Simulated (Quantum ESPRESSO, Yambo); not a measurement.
# SnTe (Fm-3m): Bethe-Salpeter spectra with Yambo, part 3 of 3

Wanted: excitons and ε₂ of SnTe (Fm-3m).

Quantum ESPRESSO 7.5 and Yambo 5.3.0; PBE and many-body steps on it, plane waves. Known limits of the many-body steps: not at the basis limit; model gap, bands may invert with spin-orbit coupling; screening runs away on this mesh; no spin-orbit coupling in some runs; coarse k mesh; bindings not settled in the k mesh.

So far. Step 8 (Empty states on the mesh, 6×6×6 mesh, 74 bands): On this mesh the gap is 0.264 eV. Step 10 (k mesh (6×6×6)): The lowest state lies at 0.312 eV, 0.015 eV under the direct gap.

The database entry behind the starting cell differs from later determinations by our own check (about 0.3 % short), so it need not match the best structure at ambient conditions.

## Step 11: Spectrum in a wider window

Level of this step: Bethe-Salpeter equation on PBE with a scissors shift with spin-orbit coupling, plane waves, norm-conserving pseudopotentials (Yambo).

Input file bse6.in:

```
optics
bss
bse
em1s
dipoles
rim_cut
RandQpts= 1000000
RandGvec= 1 RL
Chimod= "HARTREE"
BSKmod= "SEX"
BSEmod= "resonant"
BSSmod= "h"
BSENGexx= 20 Ry
BSENGBlk= 4 Ry
% BSEQptR
 1 | 1 |
%
% BSEBands
 41 | 56 |
%
% BEnRange
 0 | 5 | eV
%
% BDmRange
 0.1 | 0.1 | eV
%
BEnSteps= 101
% BLongDir
 1 | 0 | 0 |
%
% BndsRnXs
 31 | 74 |
%
NGsBlkXs= 4 Ry
% LongDrXs
 1 | 1 | 1 |
%
% KfnQP_E
 0.063 | 1.0 | 1.0 |
%
BSHayTrs= -0.02
FFTGvecs= 40 Ry
```

Started as:

```
OMP_NUM_THREADS=2 mpirun -n 2 yambo -F bse6.in -J bse6,bse5_W -C bse6 > bse6.log
```

Output:

```text
 Yambo, version 5.3.0

 [02] CORE Variables Setup
 =========================

  [... cell, symmetries and grids as in the set-up ...]

  [02.05] Energies & Occupations
  ==============================

  [X] === General ===
  [X] Electronic Temperature                        :  0.000000  0.000000 [eV K]
  [X] Bosonic    Temperature                        :  0.000000  0.000000 [eV K]
  [X] Finite Temperature mode                       : no
  [X] El. density                                   :  0.73527E+24 [cm-3]
  [X] Fermi Level                                   :  11.36445 [eV]

  [X] === Gaps and Widths ===
  [X] Conduction Band Min                           :  0.263850 [eV]
  [X] Valence Band Max                              :  0.000000 [eV]
  [X] Filled Bands                                  :   46
  [X] Empty Bands                                   :   47   74
  [X] Direct Gap                                    :  0.263850 [eV]
  [X] Direct Gap localized at k                     :   4
  [X] Indirect Gap                                  :  0.263850 [eV]
  [X] Indirect Gap between kpts                     :   4   4
  [X] Last valence band width                       :  3.416808 [eV]
  [X] 1st conduction band width                     :  2.738622 [eV]

 [03] Transferred momenta grid and indexing
 ==========================================

 IBZ Q-points                                      :  16
 BZ  Q-points                                      :  216

 K/Q-points units:
 rlu = crystal or reduced units; cc = cartesian coordinates; iku = interal k-units

 Q [ 1]         [rlu]:  0.000000  0.000000  0.000000
 Q [ 2]         [rlu]: -0.50710E-17 -0.50710E-17  0.16667
 Q [ 3]         [rlu]: -0.10142E-16 -0.10142E-16  0.33333
[...]
[coarse-grid] Minimum Bare Gap        [ev]:  0.263850
  [coarse-grid] Minimum Gap Correction  [ev]:  0.063000

  Eqp @ K [ 1]
  -159.5197 -159.5197 -129.7487 -129.7487 -116.3352 -116.3352 -106.6265 -106.6265
  -106.6265 -106.6265  -90.8014  -90.8014  -83.2360  -83.2360  -83.2360  -83.2360
  -37.79250 -37.79250 -37.79250 -37.79250 -36.32919 -36.32919 -36.32919 -36.32919
[...]
19.70341  19.70341
  Eqp @ K [ 2]
[...]
19.56543  19.56544
  Eqp @ K [ 3]
[...]
19.35054  19.35055
[...]
Eqp @ K [ 8]
[...]
Eqp @ K [ 9]
[...]
11.44604  11.44604  13.25610  13.25610  16.42577  16.42578  16.65487  16.65488
   16.79760  16.79760
     [... 61 further rows ...]
   12.52646  12.52646  13.68273  13.68274  14.01116  14.01116  15.17325  15.17328
   15.88489  15.88491

 [06] Dipoles
 ============

  [06.01] Setup: observables and procedures
  =========================================

  [WARNING] [r,Vnl^pseudo] included in position and velocity dipoles.

  [WARNING] In case H contains other non local terms, these are neglected

 [07] Static Dielectric Matrix
 =============================

    [08.01.05.02] Main kernel loop
    ==============================

    [08.01.05.03] Wave-Function Phases
    ==================================

    [BSE] WF phases found       :  29.52474 [o/o]

   [08.01.06] BSE solver(s) @q1
   ============================

   [08.01.07] Haydock Solver in the optics basis @q1 using the hermitian scheme
   ============================================================================

   Accuracy (requested)      : -0.020000 [o/o]

   [WARNING] [EPS_extend] Possible inaccuracy in the EPS prolungation

   [WARNING] [EPS_extend] Possible inaccuracy in the EPS prolungation

   [WARNING] [EPS_extend] Possible inaccuracy in the EPS prolungation

[...]
[WARNING] [EPS_extend] Possible inaccuracy in the EPS prolungation

   [WARNING] [EPS_extend] Possible inaccuracy in the EPS prolungation
   Iterations                :   98

 [11] Game Over & Game summary
```

Hardware: 2 MPI ranks of Arm Neoverse V1, shared host.

Numbers from this step:

```yaml
transitions_in_the_window: 12960
direct_gap_of_the_transition_levels: 0.3268 eV
```

## Step 12: The runs together

```csv
run,mesh,transitions,broadening (eV),direct gap (eV),lowest state (eV),binding (eV),mesh cell's term (eV),tallest peak (eV),height
excitons,4×4×4,1536,0.1,0.327,0.302,0.025,0.009,0.30,545
k mesh (6×6×6),6×6×6,3456,0.1,0.327,0.312,0.015,0.014,0.30,166
spectrum in a wider window,6×6×6,12960,0.1,0.327,-,-,-,0.30,166
```

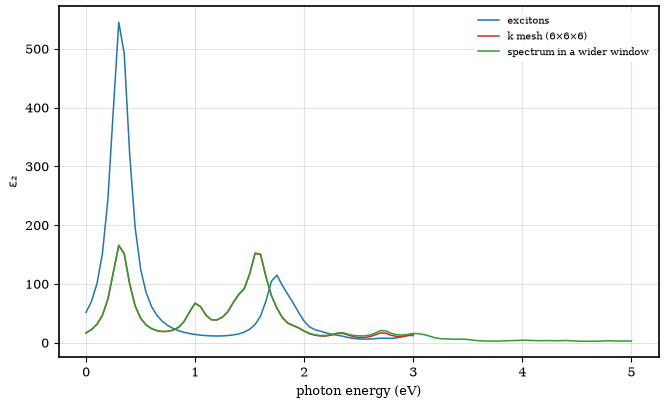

The spectra of the runs.

## Step 13: What came out

| Property | Result |
| --- | --- |
| excitons | lowest state 0.302 eV |
| k mesh (6×6×6) | lowest state 0.312 eV (not settled in the k mesh) |
| spectrum in a wider window | tallest peak 0.3 eV |

In words: On the 4×4×4 mesh the lowest exciton lies at 0.302 eV, 0.025 eV below the direct gap; one cell of the mesh carries a screened Coulomb term of 0.01 eV, so this binding is not shown settled. That state is dark or weak; the first strong one lies at 0.313 eV. Bindings below are those of the lowest state. k mesh (6×6×6), against «excitons (4×4×4)»: the lowest state moves by +0.009 eV (keys changed: BSEBands, the mesh and the band window). Spectrum in a wider window, against «k mesh (6×6×6)»: the tallest peak stays (keys changed: BSEBands, BSSmod, BEnSteps, BEnRange, BSHayTrs and the band window). Lines within a few meV of each other can be one level split by numerical noise, or distinct levels. Screening is static and electronic alone, and only transitions inside the band window count. On this mesh the RPA ε∞ passes 90, more than nearly any semiconductor shows; a coarse mesh does this where one point with a narrow direct gap carries much weight. The screening is then too strong, and the G0W0 gap should not be taken as the material's.

[Paths, hosts, dates, memory and timing lines, banners, echoed tables and standing remarks are left out of the program output.]

[Logs are printed without paths, hosts, clocks, repeated set-up lines and the standing remarks that a program may print on its own settings, such as how far it seeks lower states.]

[Runs of the session that timed out or met a known fault of the program may be left out.]

[Hosts, paths, dates, database ids (printed as entryN), source tags and the programs' standing remarks are cut or masked in the printed files.]
